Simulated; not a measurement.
# Gd (P6_3/mmc): coupling and resistivity by level of theory, part 2 of 3

Each step names its level of theory.

So far. Step 2 (Tight relaxation): The largest force is now zero by symmetry and the largest stress component 5.7e-4 GPa. Step 3 (Tight relaxation (PBEsol, norm-conserving …): The largest force is now zero by symmetry and the largest stress component 4.0e-4 GPa, small enough for phonons.

### Step 4. Coupling and resistivity: PBEsol at its own relaxed cell (continued)

Level of this step: DFT PBEsol, scalar-relativistic, plane waves, norm-conserving pseudopotentials, 4f of the trivalent lanthanide in the core.

Solved on the 3×3×2 mesh alone; all other wavevectors are interpolated. The phonon branches at the labelled points (cm⁻¹):

| point | branch 1 | branch 2 | branch 3 | branch 4 | branch 5 | branch 6 |
| --- | --- | --- | --- | --- | --- | --- |
| Γ | 0 | 0 | 0 | 53 | 53 | 90 |
| M | 42 | 43 | 82 | 83 | 89 | 95 |
| K | 57 | 57 | 58 | 58 | 85 | 100 |
| Γ | 0 | 0 | 0 | 53 | 53 | 90 |
| A | 42 | 42 | 42 | 42 | 83 | 83 |
| L | 62 | 62 | 68 | 68 | 106 | 106 |
| H | 28 | 28 | 94 | 94 | 96 | 96 |
| A | 42 | 42 | 42 | 42 | 83 | 83 |
| jump to L | 62 | 62 | 68 | 68 | 106 | 106 |
| M | 42 | 43 | 82 | 83 | 89 | 95 |
| jump to H | 28 | 28 | 94 | 94 | 96 | 96 |
| K | 57 | 57 | 58 | 58 | 85 | 100 |

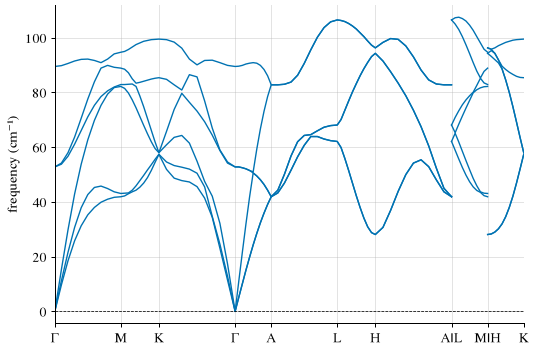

Phonon branches along the path.

The Eliashberg function α²F has structure finer than the step of the table below, so its rows give means over 0.5 meV, whole bins alone (the curve runs from 0.051 to 13.1 meV). Peaks (meV: height): α²F 5.89: 0.737, 7.02: 0.739, 8.76: 0.720, 12.45: 1.03; α²F tr 5.69: 0.833, 7.02: 0.776, 8.76: 0.774, 12.56: 1.13.

Eliashberg function α²F against phonon energy; means over each step:

| phonon energy (meV) | α²F | α²F tr |
| --- | --- | --- |
| 0.5 | 8.4e-6 | 0 |
| 1.0 | 2.0e-4 | 1.1e-4 |
| 1.5 | 0.00111 | 5.2e-4 |
| 2.0 | 0.00453 | 0.00244 |
| 2.5 | 0.0106 | 0.00640 |
| 3.0 | 0.0189 | 0.0128 |
| 3.5 | 0.0309 | 0.0233 |
| 4.0 | 0.0601 | 0.0515 |
| 4.5 | 0.187 | 0.180 |
| 5.0 | 0.318 | 0.326 |
| 5.5 | 0.590 | 0.660 |
| 6.0 | 0.672 | 0.750 |
| 6.5 | 0.646 | 0.674 |
| 7.0 | 0.700 | 0.736 |
| 7.5 | 0.458 | 0.493 |
| 8.0 | 0.287 | 0.261 |
| 8.5 | 0.468 | 0.459 |
| 9.0 | 0.579 | 0.619 |
| 9.5 | 0.444 | 0.475 |
| 10.0 | 0.425 | 0.462 |
| 10.5 | 0.374 | 0.402 |
| 11.0 | 0.401 | 0.431 |
| 11.5 | 0.466 | 0.493 |
| 12.0 | 0.646 | 0.687 |
| 12.5 | 0.848 | 0.910 |

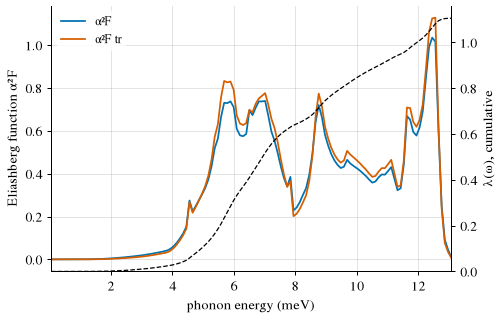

Eliashberg function α²F against phonon energy. The dashed line is the running λ.

Phonon-limited, linearised Boltzmann equation on a 12x12x8 mesh. The resistivity by temperature; values in μΩ cm:

| temperature (K) | along x | along z |
| --- | --- | --- |
| 20 | 0.998 | 0.578 |
| 50 | 8.72 | 5.17 |
| 80 | 16.9 | 10.0 |
| 100 | 22.1 | 13.1 |
| 150 | 34.4 | 20.5 |
| 200 | 46.3 | 27.8 |
| 273 | 63.4 | 38.3 |
| 300 | 69.8 | 42.2 |
| 400 | 93.3 | 56.6 |
| 500 | 117 | 71.4 |
| 600 | 141 | 86.4 |
| 800 | 190 | 118 |

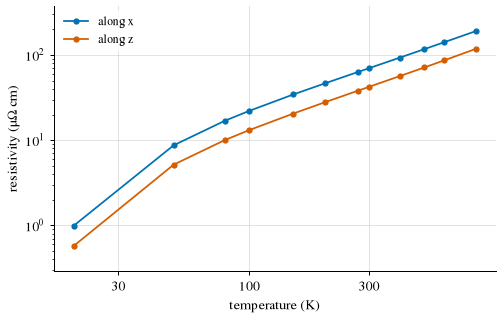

Resistivity against temperature.

Resistivity, by row:

| T (K) | ρ_xx (μΩ cm) | ρ_yy | ρ_zz | ρ by Ziman's lowest order, mean | ρ by relaxation times, mean | within 2 % of the coarser mesh |
| --- | --- | --- | --- | --- | --- | --- |
| 20 | 0.998 | 0.998 | 0.5783 | 1.16 | 0.8695 | no |
| 50 | 8.722 | 8.722 | 5.169 | 7.944 | 7.551 | no |
| 80 | 16.91 | 16.91 | 10.04 | 14.98 | 14.64 | no |
| 100 | 22.07 | 22.07 | 13.13 | 19.49 | 19.12 | no |
| 150 | 34.39 | 34.39 | 20.54 | 30.37 | 29.82 | no |
| 200 | 46.3 | 46.3 | 27.79 | 40.99 | 40.19 | no |
| 273 | 63.44 | 63.44 | 38.28 | 56.4 | 55.14 | no |
| 300 | 69.76 | 69.76 | 42.16 | 62.11 | 60.66 | no |
| 400 | 93.26 | 93.26 | 56.65 | 83.47 | 81.19 | no |
| 500 | 117 | 117 | 71.37 | 105.2 | 102 | no |
| 600 | 141.1 | 141.1 | 86.42 | 127.5 | 123.1 | no |
| 800 | 189.8 | 189.8 | 117.6 | 173.4 | 165.9 | no |

Some points of the scattering mesh along the symmetry lines, up to three branches each (those of largest λ), at most 39 rows; the frequencies are those of the scattering step, which can differ from the solved and plainly interpolated ones; single rows converge slowly. Mode couplings:

| q1 | q2 | q3 | branch | ħω (meV) | λ_q | half width (meV) |
| --- | --- | --- | --- | --- | --- | --- |
| 0.3333 | 0 | 0 | 1 | 5.06 | 0.458 | 0.0658 |
| 0.3333 | 0 | 0 | 2 | 5.65 | 0.249 | 0.0446 |
| 0.3333 | 0 | 0 | 4 | 10.02 | 0.287 | 0.161 |
| 0.3333 | 0.3333 | 0 | 1 | 7.75 | 0.45 | 0.152 |
| 0.3333 | 0.3333 | 0 | 2 | 7.75 | 0.45 | 0.152 |
| 0.3333 | 0.3333 | 0 | 3 | 8.49 | 0.395 | 0.16 |
| 0 | 0 | 0.125 | 4 | 6.5 | 0.226 | 0.0534 |
| 0 | 0 | 0.125 | 5 | 6.5 | 0.226 | 0.0534 |
| 0 | 0 | 0.125 | 6 | 11.97 | 0.143 | 0.114 |
| 0.0833 | 0 | 0.5 | 1 | 5.45 | 0.0895 | 0.0149 |
| 0.0833 | 0 | 0.5 | 3 | 5.65 | 0.111 | 0.0199 |
| 0.0833 | 0 | 0.5 | 4 | 5.65 | 0.111 | 0.0199 |
| 0.4167 | 0 | 0.5 | 1 | 7.64 | 0.252 | 0.0824 |
| 0.4167 | 0 | 0.5 | 2 | 7.64 | 0.252 | 0.0824 |
| 0.4167 | 0 | 0.5 | 3 | 8.19 | 0.167 | 0.0626 |
| 0.25 | 0.25 | 0.5 | 1 | 5.36 | 0.552 | 0.0889 |
| 0.25 | 0.25 | 0.5 | 2 | 5.36 | 0.552 | 0.0889 |
| 0.25 | 0.25 | 0.5 | 3 | 10.87 | 0.0899 | 0.0596 |
| 0.5 | 0 | 0.375 | 1 | 7.24 | 0.309 | 0.0906 |
| 0.5 | 0 | 0.375 | 3 | 8.44 | 0.213 | 0.0851 |
| 0.5 | 0 | 0.375 | 4 | 9.29 | 0.185 | 0.0893 |
| 0.3333 | 0.3333 | 0.5 | 1 | 3.8 | 1.57 | 0.128 |
| 0.3333 | 0.3333 | 0.5 | 2 | 3.8 | 1.57 | 0.128 |
| 0.3333 | 0.3333 | 0.5 | 3 | 11.88 | 0.102 | 0.0807 |
| 0.3333 | 0.3333 | 0 | 1 | 7.75 | 0.45 | 0.152 |
| 0.3333 | 0.3333 | 0 | 2 | 7.75 | 0.45 | 0.152 |
| 0.3333 | 0.3333 | 0 | 3 | 8.49 | 0.395 | 0.16 |

Largest shares of lambda; single rows converge slowly. Strongest modes:

| q1 | q2 | q3 | star | branch | ħω (meV) | λ_q | half width (meV) |
| --- | --- | --- | --- | --- | --- | --- | --- |
| 0.25 | 0.3333 | 0.375 | 24 | 1 | 4.502 | 0.9497 | 0.1079 |
| 0.25 | 0.3333 | 0.375 | 24 | 2 | 5.598 | 0.6493 | 0.1141 |
| 0.25 | 0.3333 | 0.25 | 24 | 1 | 5.458 | 0.5688 | 0.09502 |
| 0.1667 | 0.3333 | 0.375 | 24 | 1 | 5.29 | 0.5236 | 0.08216 |
| 0.25 | 0.3333 | -0.5 | 12 | 2 | 4.538 | 0.9514 | 0.1099 |
| 0.25 | 0.3333 | -0.5 | 12 | 1 | 4.538 | 0.9514 | 0.1099 |
| 0.1667 | 0.3333 | 0.25 | 24 | 1 | 5.452 | 0.4494 | 0.07491 |
| 0.1667 | 0.3333 | 0.375 | 24 | 2 | 6.511 | 0.3947 | 0.09383 |

300 K. Table of cumulative share of the conductivity by mean free path:

| mean free path (nm) | along x | along z |
| --- | --- | --- |
| 0.562 | 0.00269 | 0.00249 |
| 0.631 | 0.00511 | 0.00279 |
| 0.708 | 0.006 | 0.00322 |
| 0.794 | 0.0111 | 0.00459 |
| 0.891 | 0.0344 | 0.0177 |
| 1 | 0.0680 | 0.0501 |
| 1.12 | 0.117 | 0.113 |
| 1.26 | 0.205 | 0.271 |
| 1.41 | 0.307 | 0.475 |
| 1.58 | 0.389 | 0.599 |
| 1.78 | 0.526 | 0.699 |
| 2.00 | 0.669 | 0.794 |
| 2.24 | 0.840 | 0.863 |
| 2.51 | 0.959 | 0.911 |
| 2.82 | 0.999 | 0.962 |

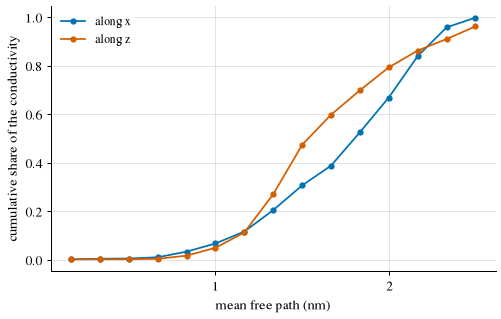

Cumulative share of the conductivity against mean free path.

Resistivity by mesh:

| mesh | T (K) | mean rho (μΩ cm) |
| --- | --- | --- |
| 12x12x8 | 20 | 0.8581 |
| 12x12x8 | 300 | 60.56 |
| 12x12x8 | 800 | 165.7 |
| 6x6x4 | 20 | 1.074 |
| 6x6x4 | 300 | 77.97 |
| 6x6x4 | 800 | 207.5 |

Phonopy on the run's constants, 19x19x11 mesh, Gaussian sigma 2.0 cm⁻¹. Modes, Gd against wavenumber; read off at these points:

| wavenumber (cm⁻¹) | modes, Gd (1/cm⁻¹/cell) |
| --- | --- |
| -10.0 | 0 |
| 0.0 | 1.5e-4 |
| 10.0 | 7.8e-4 |
| 20.0 | 0.00328 |
| 30.0 | 0.0217 |
| 40.0 | 0.0742 |
| 42.4 | 0.0845 |
| 50.0 | 0.0752 |
| 57.2 | 0.0840 |
| 60.0 | 0.0820 |
| 70.0 | 0.0891 |
| 80.0 | 0.0854 |
| 90.0 | 0.0998 |
| 91.6 | 0.105 |
| 100.0 | 0.0881 |
| 110.0 | 0.00175 |
| 120.0 | 0 |

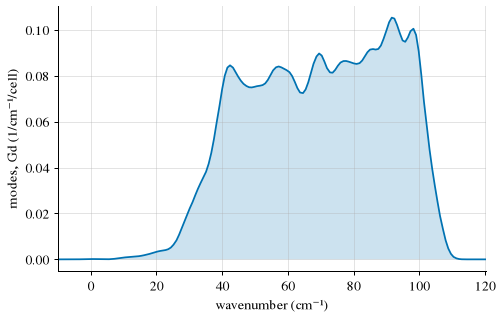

Modes, Gd against wavenumber.

Harmonic mean-square displacement, third of the trace. U eq, by row:

| T (K) | Gd1 U_eq (Å²) | Gd2 U_eq (Å²) |
| --- | --- | --- |
| 0 | 0.00172 | 0.00172 |
| 100 | 0.00474 | 0.00474 |
| 300 | 0.01354 | 0.01354 |
| 600 | 0.02695 | 0.02695 |

The run reports squared frequencies that differ by up to 28 % between the solve mesh and the fine mesh. By its own test the run is not converged in the mesh. λ = 1.11 and 60.6 μΩ cm at 300 K. The run's own test puts 42 % between its two finest meshes on the component of the resistivity at 300 K that moves most, so it is not converged.

### Step 5. Electron–phonon run: the database cell, unrelaxed

The base functional is run at the starting cell, unrelaxed, so that the lattice constant is the database's and not the functional's.

This step: DFT PBE, scalar-relativistic, plane waves, norm-conserving pseudopotentials, 4f of the trivalent lanthanide in the core.

input.yaml

```yaml
crystal:
  lattice:
    - [3.636, 0.0, 0.0]
    - [-1.818, 3.1488683682, 0.0]
    - [0.0, 0.0, 5.7826]
  atoms:
    - { symbol: Gd, position: [0.3333333333, 0.6666666667, 0.25] }
    - { symbol: Gd, position: [0.6666666667, 0.3333333333, 0.75] }
kpoints:
  mp_grid: { grid: [9, 9, 4] }
hamiltonian:
  xc: pbe
  pseudopotentials:
    kind: nc
    paw: { Gd: "pseudopotentials/pbe/nc/lanthanide_3plus/Gd.nc.paw" }
scf:
  occupations: { method: methfessel_paxton, width: 0.2 }
output:
  eigenvalues: true
phonons:
  method: dfpt
  qmesh: [3, 3, 1]
  temperatures: { t_max: 1000, t_step: 50 }
  qpath:
    path:
      - [[0.0, 0.0, 0.0], [0.5, 0.0, 0.0], [0.33333333, 0.33333333, 0.0], [0.0, 0.0, 0.0], [0.0, 0.0, 0.5], [0.5, 0.0, 0.5], [0.33333333, 0.33333333, 0.5], [0.0, 0.0, 0.5]]
      - [[0.5, 0.0, 0.5], [0.5, 0.0, 0.0]]
      - [[0.33333333, 0.33333333, 0.5], [0.33333333, 0.33333333, 0.0]]
    npoints: 10
  electrical_resistivity:
    mesh: [12, 12, 8]
    temperatures: [20.0, 50.0, 80.0, 100.0, 150.0, 200.0, 273.0, 300.0, 400.0, 500.0, 600.0, 800.0]
  superconductivity: { mesh: [12, 12, 8], eliashberg_equations: false }
```

Command:

```sh
$ dft run input.yaml --threads 4 --pin off --max-ram 10240MiB --backend cpu --events-out ev --progress --plain --runs-dir out
```

Numbers of over 12 decimals in the logs are rounded to 6 here.

Output:

```text
[...]
Crystal: 2 atoms, lattice volume = 66.207 Å³
Basis set: ecut = 707.496042 eV, 2815 PW (Γ), exchange–correlation on 64×64×108 points (8 copies of the dense FFT grid, shifted against one another)
Bands: 15, of which v1, the nominal top of the filled ones, is band 11 counted from 1 (10 counted from 0)
Symmetry: 24 space group operations
k-points: 36 of 324
[...]
SCF iter   1: F=—  HF=-2264.194131 eV  |F-HF|=—  |Δ(HF+E_count)|=         —  Δρ=1.04e-2  dr2=1.06e-1  ethr=3.10e-3  ⟨swp⟩=6.0  Hψ=3274  notcnv=0
[...]
SCF iter   8: F=-2264.169121 eV  HF=-2264.169121 eV  |F-HF|=9.09e-13  |Δ(HF+E_count)|=  8.78e-11  S|Δr|=    0.00e0  Δρ=1.10e-7  dr2=7.62e-12  ethr=1.00e-12  ⟨swp⟩=7.8  Hψ=4102  notcnv=0
SCF 1 converged in 8 iterations: F = -2264.169121 eV  dr2 = 7.62e-12
[...]
SCF iter   1: F=—  HF=-2264.194131 eV  |F-HF|=—  |Δ(HF+E_count)|=         —  Δρ=1.04e-2  dr2=1.06e-1  ethr=3.10e-3  ⟨swp⟩=6.0  Hψ=3274  notcnv=0
[...]
SCF iter   8: F=-2264.169121 eV  HF=-2264.169121 eV  |F-HF|=0.00e0  |Δ(HF+E_count)|=  8.78e-11  S|Δr|=    0.00e0  Δρ=1.09e-7  dr2=7.58e-12  ethr=1.00e-12  ⟨swp⟩=2.2  Hψ=2002  notcnv=0
SCF 2 converged in 8 iterations: F = -2264.169121 eV  dr2 = 7.58e-12
[...]
SCF converged after 8 iterations
[...]
Free energy (F): -2264.169121 eV
[...]
Internal energy: -2264.159489 eV  (E = F + TS)
E sigma→0 (E₀):  -2264.166713 eV
Entropy (-TS):   -0.009632 eV (-4.816 meV/atom)
Fermi energy:    10.250094 eV
[...]
--- Band table (eV; the first three rows and the last of 36) ---
  k-point 0: bands = [... 7 lower, -11.3191, 5.5055, 8.1304, 11.6195, 11.9052, 11.9052, 12.1183, 12.5605]
  k-point 1: bands = [... 7 lower, -11.3735, 5.9406, 7.9260, 11.1373, 11.7434, 11.7601, 11.7601, 12.2499]
  k-point 2: bands = [... 7 lower, -11.4129, 7.0118, 7.0118, 11.0966, 11.0966, 11.8334, 11.8334, 11.8334]
  k-point 35: bands = [... 7 lower, -11.4570, 9.6633, 9.6633, 9.8744, 9.8744, 10.8535, 10.8535, 12.9875]
[...]
ASR residual: 1.050e-4 → 0.000e0 eV/Å²; symmetrization residual: 1.803e-14 eV/Å²
  ASR residual per site (eV/Å²): 1.05e-4 1.05e-4
  Γ frequencies (cm⁻¹): 0.00 0.00 0.00 56.77 56.77 86.93
--- Phonons (arbitrary-q DFPT): 3 irreducible q on the 3×3×1 mesh ---
[...]
interpolated dispersion: 93 rows × 6 modes
[...]
--- Electrical resistivity: potentials and phonons of a 3×3×1 supercell ---
[...]
at the Fermi level of each mesh (of a tensor a third of its trace):
[...]
12×12×8                     1.9190              4.3865    0.9080    0.9504           8.019
          6×6×4                     1.9410              4.3044    0.9422    1.0311           8.132
  resistivity on the deck's mesh, µΩ·cm:
[...]
20.00     5.9711e-1              no     6.8050e-1     6.8050e-1     4.3032e-1       9.0017e-1         6.1036e-1
     50.00      7.1931e0              no      8.2691e0      8.2691e0      5.0409e0        7.7309e0          7.1454e0
     80.00      1.4381e1              no      1.6546e1      1.6546e1      1.0050e1        1.4911e1          1.4252e1
    100.00      1.8904e1              no      2.1751e1      2.1751e1      1.3209e1        1.9514e1          1.8728e1
    150.00      2.9789e1              no      3.4263e1      3.4263e1      2.0842e1        3.0714e1          2.9505e1
    200.00      4.0430e1              no      4.6477e1      4.6477e1      2.8336e1        4.1749e1          4.0039e1
    273.00      5.5845e1              no      6.4160e1      6.4160e1      3.9215e1        5.7853e1          5.5297e1
    300.00      6.1546e1              no      7.0702e1      7.0702e1      4.3236e1        6.3843e1          6.0939e1
    400.00      8.2780e1              no      9.5080e1      9.5080e1      5.8179e1        8.6317e1          8.1946e1
    500.00      1.0429e2              no      1.1979e2      1.1979e2      7.3281e1        1.0933e2          1.0321e2
    600.00      1.2610e2              no      1.4484e2      1.4484e2      8.8638e1        1.3293e2          1.2475e2
    800.00      1.7039e2              no      1.9543e2      1.9543e2      1.2031e2        1.8169e2          1.6839e2
[...]
not converged in the mesh (λ; λ_tr; the resistivity at 20 K by 25.19 %; the resistivity at 50 K by 32.19 %; the resistivity at 80 K by 32.75 %; the resistivity at 100 K by 32.79 %; the resistivity at 150 K by 32.91 %; the resistivity at 200 K by 33.18 %; the resistivity at 273 K by 33.60 %; the resistivity at 300 K by 33.69 %; the resistivity at 400 K by 33.64 %; the resistivity at 500 K by 33.02 %; the resistivity [...]
  vibrations of 9 cells: unjudged by the run; compare a larger repeat
[...]
between the force constants' wavevectors the phonons are obtained by Fourier interpolation alone: along a vector of fewer than three repeats the shortest translation of the supercell is 5.783 Å, and under 8.933 Å the phonon self-energy is left out by default: enlarge phonons.supercell (under dfpt, phonons.qmesh)
--- Superconductivity: potentials and phonons of a 3×3×1 supercell ---
[...]
mesh         λ    ħω_log (meV)  μ* declared at (meV)
        12×12×8    0.9080           8.019                8.478
          6×6×4    0.9422           8.132                8.547
  λ by the species' shares of the modes' patterns: Gd 0.9080
[...]
0.08      6.151         6.478             -             -             -             -              -
      0.10      5.535         5.805             -             -             -             -              -
      0.12      4.936         5.158             -             -             -             -              -
      0.13      4.644         4.844             -             -             -             -              -
      0.14      4.357         4.537             -             -             -             -              -
      0.16      3.800         3.946             -             -             -             -              -
      0.20      2.768         2.861             -             -             -             -              -
[...]
vibrations of 9 cells: unjudged by the run; compare a larger repeat
[...]
```

The job ended after 2.1 min (4 threads of Intel Xeon Platinum 8259CL at 2.50GHz (Skylake/Cascade Lake), shared host; peak memory 1.3 GiB).

This step gave:

- volume per atom: 33.10 Å³
- zero point energy: 0.02567 eV/cell
- highest frequency, solved or plainly interpolated: 96.6 cm⁻¹
- Debye temperature (second moment): 132 K
- resistivity at 300 K: 61.55 μΩ cm, mean of the axes
- coupling constant λ: 0.908
- density of states at the Fermi level: 1.919 states/eV a spin and cell
- log mean phonon energy ħω_log: 8.019 meV
- transport coupling constant λ_tr: 0.9333, 0.9333, 0.9847 (xx, yy, zz)
- Drude plasma energy: 3.945, 3.945, 5.157 eV (xx, yy, zz)
- resistivity times mean free path: 12.36, 12.36, 6.493 × 10⁻¹⁶ Ω m² (xx, yy, zz)
- second-moment phonon energy ħω₂: 8.478 meV
- coupling λ by branch: 0.184, 0.171, 0.158, 0.169, 0.12, 0.106 (branches by rank of frequency)

The Eliashberg function α²F has structure finer than the step of the table below, so its rows give means over 0.5 meV, whole bins alone (the curve runs from 0.047 to 11.9 meV). Peaks (meV: height): α²F 7.81: 0.820, 8.84: 0.769, 10.71: 0.983, 11.18: 0.818; α²F tr 7.81: 0.892, 8.84: 0.796, 10.71: 1.08, 11.18: 0.993.

Eliashberg function α²F against phonon energy; means over each step:

| phonon energy (meV) | α²F | α²F tr |
| --- | --- | --- |
| 0.5 | 0 | 0 |
| 1.0 | 1.2e-4 | 4.4e-5 |
| 1.5 | 6.2e-4 | 2.2e-4 |
| 2.0 | 0.00222 | 9.4e-4 |
| 2.5 | 0.00526 | 0.00263 |
| 3.0 | 0.0104 | 0.00595 |
| 3.5 | 0.0175 | 0.0113 |
| 4.0 | 0.0280 | 0.0200 |
| 4.5 | 0.0425 | 0.0324 |
| 5.0 | 0.0704 | 0.0572 |
| 5.5 | 0.133 | 0.118 |
| 6.0 | 0.356 | 0.371 |
| 6.5 | 0.447 | 0.490 |
| 7.0 | 0.566 | 0.604 |
| 7.5 | 0.711 | 0.748 |
| 8.0 | 0.687 | 0.722 |
| 8.5 | 0.709 | 0.706 |
| 9.0 | 0.690 | 0.711 |
| 9.5 | 0.607 | 0.630 |
| 10.0 | 0.623 | 0.664 |
| 10.5 | 0.733 | 0.805 |
| 11.0 | 0.719 | 0.836 |
| 11.5 | 0.297 | 0.375 |

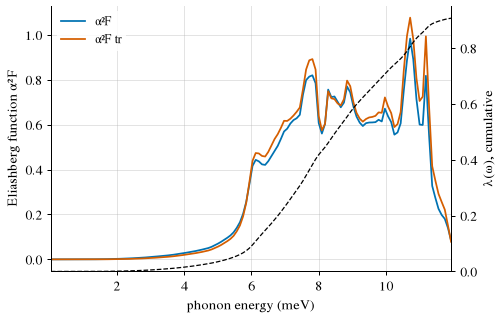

Eliashberg function α²F, plotted against phonon energy. The dashed line is the running λ.

Some states were left unconverged by the eigensolver. By its own test the run is not converged in the mesh. λ = 0.908 and 61.5 μΩ cm at 300 K. This session holds no earlier run at the same level of theory and cell to set it against. The run's own test puts 34 % between its two finest meshes on the component of the resistivity at 300 K that moves most, so it is not converged.

### Step 6. Relaxing tightly for phonons (PBE, norm-conserving pseudopotentials)

The cell is relaxed at this level, with tight thresholds.

input.yaml, the sections that differ from step 5:

```yaml
crystal:
  lattice:
    - [3.6356546072, 0.0, 0.0]
    - [-1.8178273036, 3.1485692492, 0.0]
    - [0.0, 0.0, 5.7213892119]
  atoms:
    - { symbol: Gd, position: [0.3333333333, 0.6666666667, 0.25] }
    - { symbol: Gd, position: [0.6666666667, 0.3333333333, 0.75] }
kpoints:
  mp_grid: { grid: [9, 9, 6] }
output:
  forces: true
  stress: true
  eigenvalues: true
relax:
  adjacent_minimum: "off"
  f_tol: 0.001
  max_steps: 60
  cell: { stress_tol: 0.01 }
# hamiltonian, scf: as in step 5
# phonons: removed
```

Output:

```text
[the first part of the log is left out]
  E_kinetic    = 546.156030
  E_local      = -1053.627581  (includes V_loc(G=0)·N_el)
  E_nonlocal   = 79.021719
  E_hartree    = 297.666507
  E_xc         = -560.865499
  E_vxc        = -386.023046  (∫ρ·V_xc dr)
  E_ewald      = -1572.519587
  E_smearing   = -0.007619  (= −TS)
  E_closure    = 0.000000  (closes the sum)
  Σ components = -2264.176029   (vs F -2264.176029, Δ=0.00e0)
[...]
--- Stress (GPa, compression-positive) ---
        0.000099       0.000000       0.000000
       -0.000000       0.000099       0.000000
        0.000000       0.000000       0.000572
  P = ⅓ Tr σ = 0.0003 GPa (0.003 kbar)
--- Band table (eV; the first three rows and the last of 48) ---
[...]
--- Relaxed structure (5 steps of the walk, 5 accepted, 1 SCFs on fresh bases) ---
[...]
cell:  # Å, volume = 65.4971 Å³
    - [3.639051, 0, 0.0]
    - [-1.819525, 3.151511, 0.0]
    - [0.0, 0.0, 5.711037]
  atoms:
    - { symbol: Gd, position: [0.333333, 0.666667, 0.25] }
    - { symbol: Gd, position: [0.666667, 0.333333, 0.750000] }
```

The job ended after 7.9 s (4 threads; peak memory 0.48 GiB).

Step by step:

| step | energy less that of the first step (eV) | largest force component (eV/Å) | pressure (GPa) | volume (Å³) |
| --- | --- | --- | --- | --- |
| 1 | 0.0000 | 0.0000 | -0.01 | 65.49 |
| 2 | 0.0000 | 0.0000 | 0.00 | 65.48 |
| 3 | 0.0000 | 0.0000 | -0.02 | 65.53 |
| 4 | 0.0000 | 0.0000 | 0.01 | 65.48 |
| 5 | 0.0000 | 0.0000 | 0.00 | 65.50 |
| 6 | 0.0000 | 0.0000 | 0.00 | 65.50 |

The log counts 1 steps on a newly chosen plane-wave basis, not all of them marked here; energy and pressure can jump at such steps.

| conventional cell, symmetrised | before | after | change |
| --- | --- | --- | --- |
| a (Å) | 3.636 | 3.639 | +0.1 % |
| b (Å) | 3.636 | 3.639 | +0.1 % |
| c (Å) | 5.721 | 5.711 | -0.2 % |
| volume (Å³/atom) | 32.75 | 32.75 | +0.0 % |

Final coordinates:

```
Gd
1.0
     3.63905    0.00000    0.00000
    -1.81953    3.15151    0.00000
     0.00000    0.00000    5.71104
Gd
2
Direct
  0.33333 0.66667 0.25000
  0.66667 0.33333 0.75000
```

Numbers from this step:

| Property | Result |
| --- | --- |
| pressure | 2.57e-4 GPa |
| volume per atom | 32.75 Å³ |

The largest force is now zero by symmetry and the largest stress component 5.7e-4 GPa, small enough for phonons.

(Continued in part 3 of 3.)

[Logs are printed without paths, hosts, clocks, repeated set-up lines and the standing remarks that a program may print on its own settings, such as how far it seeks lower states.]

[Hosts, paths, dates, database ids (printed as entryN), source tags and the programs' standing remarks are cut or masked in the printed files.]
